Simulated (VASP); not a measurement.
# How U changes HoBi2IO4

Wanted: how far the results for HoBi2IO4 hang on the Hubbard correction. The start is a cell from a database of measured crystal structures.

Program: VASP 6.6.1. Level of theory: PBEsol, spin-polarised from a ferromagnetic start (one magnetic atom a cell); plane waves and PAW (Bi_d, Ho, I, O), in the first sound run; inputs show where later runs differ. Results are calculated unless marked as measured.

### 1. Starting point

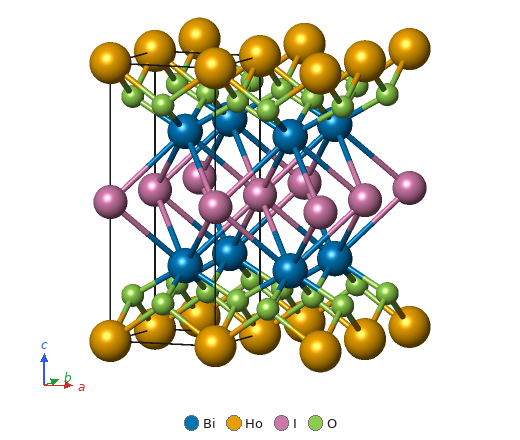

Start, viewed slightly off an axis; bismuth blue, holmium orange, iodine pink, oxygen green. 2×2×1 cells are drawn. Some periodic images of atoms are drawn too.

As a file:

```cif
data_structure
_symmetry_space_group_name_H-M 'P4/mmm'
_symmetry_Int_Tables_number 123
_cell_length_a 3.8975
_cell_length_b 3.8975
_cell_length_c 9.5590
_cell_angle_alpha 90.000
_cell_angle_beta 90.000
_cell_angle_gamma 90.000
_cell_volume 145.21
loop_
_atom_site_label
_atom_site_type_symbol
_atom_site_symmetry_multiplicity
_atom_site_Wyckoff_symbol
_atom_site_fract_x
_atom_site_fract_y
_atom_site_fract_z
_atom_site_occupancy
Bi1 Bi 2 h 0.50000 0.50000 0.25840 1
Ho1 Ho 1 a 0.00000 0.00000 0.00000 1
I1 I 1 b 0.00000 0.00000 0.50000 1
O1 O 4 i 0.00000 0.50000 0.14200 1
```

### 2. Series over U, U 0, J 0

U penalises partly filled orbitals; repeating the run over U shows how far moments and gap depend on it.

The input, INCAR:

```
SYSTEM = HoBi2IO4
PREC = Normal
ENCUT = 480
EDIFF = 1E-06
NELM = 150
ISMEAR = 0
SIGMA = 0.05
LREAL = .FALSE.
ALGO = Normal
GGA = PS
NBANDS = 48
ISPIN = 2
MAGMOM = 0 0 4 0 0 0 0 0
LASPH = .TRUE.
LMAXMIX = 6
AMIX = 0.2
BMIX = 1E-04
AMIX_MAG = 0.8
BMIX_MAG = 1E-04
LORBIT = 11
LWAVE = .FALSE.
LCHARG = .FALSE.
KPAR = 2
NEDOS = 1200
```

The input, POSCAR:

```
HoBi2IO4
1.0
    3.8975000000      0.0000000000      0.0000000000
    0.0000000000      3.8975000000      0.0000000000
    0.0000000000      0.0000000000      9.5590000000
Bi Ho I O
2 1 1 4
Direct
    0.5000000000      0.5000000000      0.2584000000
    0.5000000000      0.5000000000      0.7416000000
    0.0000000000      0.0000000000      0.0000000000
    0.0000000000      0.0000000000      0.5000000000
    0.0000000000      0.5000000000      0.1420000000
    0.5000000000      0.0000000000      0.1420000000
    0.0000000000      0.5000000000      0.8580000000
    0.5000000000      0.0000000000      0.8580000000
```

The input, KPOINTS:

```
Automatic mesh
0
Gamma
5 5 2
0 0 0
```

The projector-augmented-wave data sets are Bi_d, Ho, I and O (PBE family, release 64).

The run is started by

```
$ mpirun -np 2 vasp_std
```

Output:

```text
[banner, memory and clock lines left out]
running    2 mpi-ranks, on    1 nodes
 distrk:  each k-point on    1 cores,    2 groups
 distr:  one band on    1 cores,    1 groups

 POSCAR found type information on POSCAR BiHoI O
 POSCAR found :  4 types and       8 ions
|                                                                             |
|               ----> ADVICE to this user running VASP <----                  |
|                                                                             |
|     You enforced a specific xc type in the INCAR file but a different       |
|     [... a line on the potential file left out ...]
|     I HOPE YOU KNOW WHAT YOU ARE DOING!                                     |
|                                                                             |

 LDA part: xc-table for (Slater+PW92), standard interpolation
 POSCAR, INCAR and KPOINTS ok, starting setup
 FFT: planning ... GRIDC
 FFT: planning ... GRID_SOFT
 FFT: planning ... GRID
 WAVECAR not read
 entering main loop
       N       E                     dE             d eps       ncg     rms          rms(c)
DAV:   1     0.915082755524E+03    0.91508E+03   -0.36065E+04  3504   0.649E+03
DAV:   2     0.111636859613E+03   -0.80345E+03   -0.77027E+03  3472   0.111E+03
DAV:   3    -0.461041800419E+02   -0.15774E+03   -0.14958E+03  3464   0.275E+02
DAV:   4    -0.590327063936E+02   -0.12929E+02   -0.12780E+02  3488   0.752E+01
DAV:   5    -0.613456983378E+02   -0.23130E+01   -0.22884E+01  4496   0.228E+01    0.470E+01
DAV:   6    -0.529724135789E+02    0.83733E+01   -0.22988E+01  4352   0.687E+01    0.729E+01
DAV:   7    -0.536706879404E+02   -0.69827E+00   -0.58622E+00  3232   0.158E+01    0.431E+01
DAV:   8    -0.533611447525E+02    0.30954E+00   -0.13346E+00  4320   0.334E+01    0.441E+01
DAV:   9    -0.534305331612E+02   -0.69388E-01   -0.14409E+00  4032   0.164E+01    0.359E+01
DAV:  10    -0.529713719785E+02    0.45916E+00   -0.69641E-01  3744   0.331E+01    0.341E+01
DAV:  11    -0.531688196109E+02   -0.19745E+00   -0.28723E-01  3760   0.889E+00    0.344E+01
DAV:  12    -0.532456669176E+02   -0.76847E-01   -0.55990E-02  4000   0.116E+01    0.355E+01
DAV:  13    -0.532147154346E+02    0.30951E-01   -0.37887E-02  3808   0.103E+01    0.388E+01
DAV:  14    -0.532238263469E+02   -0.91109E-02   -0.92748E-02  4176   0.407E+00    0.423E+01
DAV:  15    -0.532243114945E+02   -0.48515E-03   -0.10558E-02  4048   0.403E+00    0.446E+01
DAV:  16    -0.532242467540E+02    0.64741E-04   -0.23487E-03  4160   0.462E-01    0.445E+01
DAV:  17    -0.532178186042E+02    0.64281E-02   -0.23959E-03  3672   0.272E+00    0.449E+01
DAV:  18    -0.532176376340E+02    0.18097E-03   -0.34444E-04  3984   0.139E-01    0.449E+01
DAV:  19    -0.532174157138E+02    0.22192E-03   -0.65040E-05  3656   0.597E-02    0.449E+01
DAV:  20    -0.532195598918E+02   -0.21442E-02   -0.78707E-04  3584   0.900E-01    0.467E+01
DAV:  21    -0.532093635441E+02    0.10196E-01   -0.28620E-03  3712   0.104E+00    0.429E+01
DAV:  22    -0.532007981211E+02    0.85654E-02   -0.51485E-03  3712   0.837E-01    0.384E+01
DAV:  23    -0.532005839744E+02    0.21415E-03   -0.70209E-04  3584   0.272E-01    0.395E+01
DAV:  24    -0.531978906442E+02    0.26933E-02   -0.14049E-02  3784   0.396E+00    0.304E+01
DAV:  25    -0.531927316384E+02    0.51590E-02   -0.13222E-02  3992   0.121E+00    0.245E+01
DAV:  26    -0.531888853093E+02    0.38463E-02   -0.12928E-02  3976   0.206E+00    0.126E+01
DAV:  27    -0.531888199759E+02    0.65333E-04   -0.27670E-03  3968   0.779E-01    0.126E+01
DAV:  28    -0.531874876797E+02    0.13323E-02   -0.20132E-03  4096   0.127E+00    0.134E+01
DAV:  29    -0.531821286464E+02    0.53590E-02   -0.21939E-02  3632   0.210E+00    0.153E+00
DAV:  30    -0.531822528599E+02   -0.12421E-03   -0.53484E-03  3984   0.542E-01    0.974E-01
DAV:  31    -0.531823356125E+02   -0.82753E-04   -0.10757E-03  4368   0.290E-01    0.227E+00
DAV:  32    -0.531823518261E+02   -0.16214E-04   -0.20948E-04  4064   0.137E-01    0.142E+00
DAV:  33    -0.531823144738E+02    0.37352E-04   -0.18323E-04  3744   0.309E-01    0.223E+00
DAV:  34    -0.531823570626E+02   -0.42589E-04   -0.32415E-04  3608   0.295E-01    0.479E-01
DAV:  35    -0.531823669516E+02   -0.98890E-05   -0.38793E-05  3696   0.904E-02    0.315E-01
DAV:  36    -0.531823756868E+02   -0.87352E-05   -0.11059E-05  3128   0.853E-02    0.142E-01
DAV:  37    -0.531823751153E+02    0.57149E-06   -0.11422E-05  3168   0.919E-02    0.819E-02
DAV:  38    -0.531823754635E+02   -0.34813E-06   -0.26557E-06  2000   0.267E-02
   1 F= -.53182375E+02 E0= -.53182375E+02  d E =-.309122E-13  mag=     4.0000
```

Run time: 4.1 min. Hardware: 2 MPI ranks of Intel Xeon Platinum 8375C at 2.90GHz (Ice Lake), shared host; peak memory 0.57 GiB.

Lines that name or quote the potential files are left out of all logs, and their timing lines are given in words.

OUTCAR, selected parts (step 2):

```text
ion  position               nearest neighbor table
   1  0.500  0.500  0.258-   5 2.24   6 2.24   6 2.24   5 2.24   4 3.60   4 3.60   4 3.60   4 3.60
                             3 3.70   3 3.70   3 3.70   3 3.70
   2  0.500  0.500  0.742-   7 2.24   8 2.24   8 2.24   7 2.24   4 3.60   4 3.60   4 3.60   4 3.60
                             3 3.70   3 3.70   3 3.70   3 3.70
   3  0.000  0.000  0.000-   5 2.37   6 2.37   7 2.37   8 2.37   5 2.37   7 2.37   6 2.37   8 2.37
                             1 3.70   2 3.70   1 3.70   2 3.70   1 3.70   2 3.70   1 3.70   2 3.70
   4  0.000  0.000  0.500-   1 3.60   2 3.60   1 3.60   2 3.60   1 3.60   2 3.60   1 3.60   2 3.60

  LATTYP: Found a simple tetragonal cell.
 ALAT       =     3.8975000000
 C/A-ratio  =     2.4525978191

 Subroutine GETGRP returns: Found 16 space group operations
 (whereof 16 operations were pure point group operations)

The static configuration has the point symmetry D_4h.

 Found     12 irreducible k-points:

   k-points           NKPTS =     12   k-points in BZ     NKDIM =     12   number of bands    NBANDS=     48

   dimension x,y,z NGX =    24 NGY =   24 NGZ =   54
   dimension x,y,z NGXF=    48 NGYF=   48 NGZF=  108

   ENCUT  =  480.0 eV  35.28 Ry    5.94 a.u.   6.96  6.96 17.08*2*pi/ulx,y,z

   NELECT =      82.0000    total number of electrons

 k-points in reciprocal lattice and weights: Automatic mesh
   0.00000000  0.00000000  0.00000000       0.020
   0.20000000  0.00000000  0.00000000       0.080
   0.40000000  0.00000000  0.00000000       0.080
   0.20000000  0.20000000  0.00000000       0.080
   0.40000000  0.20000000  0.00000000       0.160
   0.40000000  0.40000000  0.00000000       0.080
   0.00000000  0.00000000  0.50000000       0.020
   0.20000000  0.00000000  0.50000000       0.080
   0.40000000  0.00000000  0.50000000       0.080
   0.20000000  0.20000000  0.50000000       0.080
   0.40000000  0.20000000  0.50000000       0.160
   0.40000000  0.40000000  0.50000000       0.080

 average (electrostatic) potential at core
       1-105.1236       2-105.1236       3 -35.3627       4 -89.8514       5 -69.0991
       6 -69.0991       7 -69.0991       8 -69.0991

 E-fermi :   5.6927

 spin component 1
 k-point     1 :       0.0000    0.0000    0.0000
  band No.  band energies     occupation
    ...
     39       4.0048      1.00000
     40       4.0125      1.00000
     41       4.3117      1.00000
     42       4.3117      1.00000
     43       4.3958      1.00000
     44       6.2121      0.00000
     45       8.3409      0.00000
     46       9.6808      0.00000
     47       9.6808      0.00000
     48       9.8779      0.00000

 k-point     2 :       0.2000    0.0000    0.0000
  band No.  band energies     occupation
    ...
     39       3.7790      1.00000
     40       3.8032      1.00000
     41       3.9720      1.00000
     42       4.4605      1.00000
     43       4.4920      1.00000
     44       7.5973      0.00000
     45       8.0067      0.00000
     46       9.1539      0.00000
     47       9.9496      0.00000
     48      10.2879      0.00000

 k-point     3 :       0.4000    0.0000    0.0000
  band No.  band energies     occupation
    ...
     39       3.5864      1.00000
     40       3.7509      1.00000
     41       4.2021      1.00000
     42       4.3651      1.00000
     43       4.7454      1.00000
     44       7.8522      0.00000
     45       8.9156      0.00000
     46       9.3363      0.00000
     47       9.6796      0.00000
     48      10.4756      0.00000

 k-point     4 :       0.2000    0.2000    0.0000
  band No.  band energies     occupation
    ...
     39       3.5294      1.00000
     40       3.9734      1.00000
     41       4.0055      1.00000
     42       4.2527      1.00000
     43       4.2593      1.00000
     44       7.8570      0.00000
     45       8.4647      0.00000
     46       8.9900      0.00000
     47       9.1091      0.00000
     48      10.1732      0.00000

 k-point     5 :       0.4000    0.2000    0.0000
  band No.  band energies     occupation
    ...
     39       3.4924      1.00000
     40       3.7070      1.00000
     41       3.7331      1.00000
     42       4.0195      1.00000
     43       4.0323      1.00000
     44       8.0141      0.00000
     45       8.9370      0.00000
     46       8.9792      0.00000
     47       9.5738      0.00000
     48       9.8932      0.00000

 k-point     6 :       0.4000    0.4000    0.0000
  band No.  band energies     occupation
    ...
     39       3.4620      1.00000
     40       3.5098      1.00000
     41       3.5873      1.00000
     42       3.7464      1.00000
     43       4.4821      1.00000
     44       8.0859      0.00000
     45       8.2053      0.00000
     46       8.3103      0.00000
     47       9.0940      0.00000
     48       9.5799      0.00000

  Total       -0.9157436     -0.9157436     -0.8735234      0.0000000      0.0000000      0.0000000
  in kB      -10.1041496    -10.1041496     -9.6382998      0.0000000      0.0000000      0.0000000
  external PRESSURE =      -9.9488663 kB  Pullay stress =       0.0000000 kB

  energy-cutoff  :      480.00
  volume of cell :      145.21
      direct lattice vectors                 reciprocal lattice vectors
     3.897500000  0.000000000  0.000000000     0.256574727  0.000000000  0.000000000
     0.000000000  3.897500000  0.000000000     0.000000000  0.256574727  0.000000000
     0.000000000  0.000000000  9.559000000     0.000000000  0.000000000  0.104613453

 POSITION                                       TOTAL-FORCE (eV/Angst)
 -----------------------------------------------------------------------------------
      1.94875      1.94875      2.47005        -0.000000     -0.000000     -0.112274
      1.94875      1.94875      7.08895         0.000000     -0.000000      0.112274
      0.00000      0.00000      0.00000        -0.000000      0.000000      0.000000
      0.00000      0.00000      4.77950        -0.000000      0.000000      0.000000
      0.00000      1.94875      1.35738        -0.000000      0.000000      0.092301
      1.94875      0.00000      1.35738        -0.000000      0.000000      0.092301
      0.00000      1.94875      8.20162        -0.000000      0.000000     -0.092301
      1.94875      0.00000      8.20162        -0.000000      0.000000     -0.092301
 -----------------------------------------------------------------------------------
    total drift:                                0.000000     -0.000000      0.000000

  FREE ENERGIE OF THE ION-ELECTRON SYSTEM (eV)
  ---------------------------------------------------
  free  energy   TOTEN  =       -53.1823754635 eV

  energy  without entropy=      -53.1823754635  energy(sigma->0) =      -53.18237546

 total charge
# of ion       s       p       d       f       tot
--------------------------------------------------
    1        1.591   0.964  10.032   0.000  12.587
    2        1.591   0.964  10.032   0.000  12.587
    3        2.058   5.779   0.436  10.095  18.368
    4        1.507   2.788   0.013   0.000   4.308
    5        1.570   3.425   0.000   0.000   4.995
    6        1.570   3.425   0.000   0.000   4.995
    7        1.570   3.425   0.000   0.000   4.995
    8        1.570   3.425   0.000   0.000   4.995
--------------------------------------------------
tot         13.029  24.194  20.512  10.095  67.830

 magnetization (x)
# of ion       s       p       d       f       tot
--------------------------------------------------
    1        0.001  -0.001   0.000   0.000  -0.000
    2        0.001  -0.001   0.000   0.000  -0.000
    3        0.001  -0.027   0.012   3.840   3.826
    4        0.000   0.002  -0.000   0.000   0.002
    5        0.001   0.023   0.000   0.000   0.024
    6        0.001   0.023   0.000   0.000   0.024
    7        0.001   0.023   0.000   0.000   0.024
    8        0.001   0.023   0.000   0.000   0.024
--------------------------------------------------
tot          0.006   0.065   0.012   3.840   3.923

[... 6 further parts left out ...]
```

The cell holds one magnetic atom, so no antiferromagnetic order fits into it. The gap is read on the k-mesh alone, so it is an upper bound where the band edges lie off the mesh. Without U or exact exchange the f electrons of Ho come out too delocalised, which can shrink the cell and pin f bands at the Fermi level. The PAW data sets were made with PBE, which is usual practice but a small mismatch for other functionals.

A gap read on the k-mesh alone can miss the band edges.

Numbers from this step:

```yaml
electronic_cycles: 38
electrons: 82
free_energy_toten: -53.1824 eV
fermi_energy: 5.693 eV
moment_of_the_cell_from_the_last_line_of_the_log: 4 μB
metallic: no
gap_on_the_k_mesh: 0.6413 eV
least_direct_gap_on_the_k_mesh: 0.6700 eV
```

Spin moment in the PAW sphere by atom:

| atom | spin moment in the PAW sphere (μB) |
| --- | --- |
| Bi1 | 0.00 |
| Bi2 | 0.00 |
| Ho3 | 3.83 |
| I4 | 0.00 |
| O5 | 0.02 |
| O6 | 0.02 |
| O7 | 0.02 |
| O8 | 0.02 |

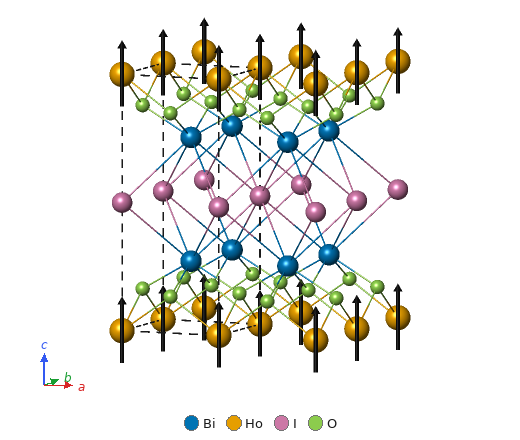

Spin moment in the PAW sphere as arrows, the longest 3.83 μB. Up and down stand for the sign. Arrows give size and sign along the axis of quantisation, drawn up and down the page. 2×2×1 cells are drawn. Some periodic images of atoms are drawn too.

Force by atom:

| atom | x (eV/Å) | y (eV/Å) | z (eV/Å) | size |
| --- | --- | --- | --- | --- |
| Bi1 | 0.000 | 0.000 | -0.112 | 0.112 |
| Bi2 | 0.000 | 0.000 | 0.112 | 0.112 |
| Ho3 | 0.000 | 0.000 | 0.000 | 0.000 |
| I4 | 0.000 | 0.000 | 0.000 | 0.000 |
| O5 | 0.000 | 0.000 | 0.092 | 0.092 |
| O6 | 0.000 | 0.000 | 0.092 | 0.092 |
| O7 | 0.000 | 0.000 | -0.092 | 0.092 |
| O8 | 0.000 | 0.000 | -0.092 | 0.092 |

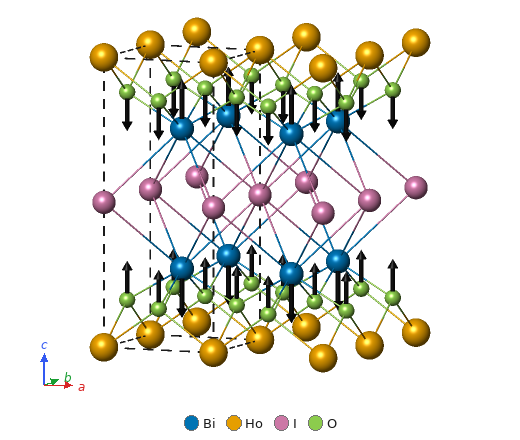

Force as arrows, the longest 0.112 eV/Å. 2×2×1 cells are drawn. Some periodic images of atoms are drawn too.

Energy at zero smearing: -53.18238 eV.

(Part 1 of 3 ends here.)

[Lines on the potential files, build, host, timing and source positions are cut from VASP's logs without a mark.]

[Logs are printed without paths, hosts, clocks, repeated set-up lines and the standing remarks that a program may print on its own settings, such as how far it seeks lower states.]

[Hosts, paths, dates, database ids (printed as entryN), source tags and the programs' standing remarks are cut or masked in the printed files.]

[Runs that stopped without an error message from VASP are left out.]

[In band tables of VASP the shares of atoms and orbitals are scaled to a sum of 1 inside the atoms' spheres.]
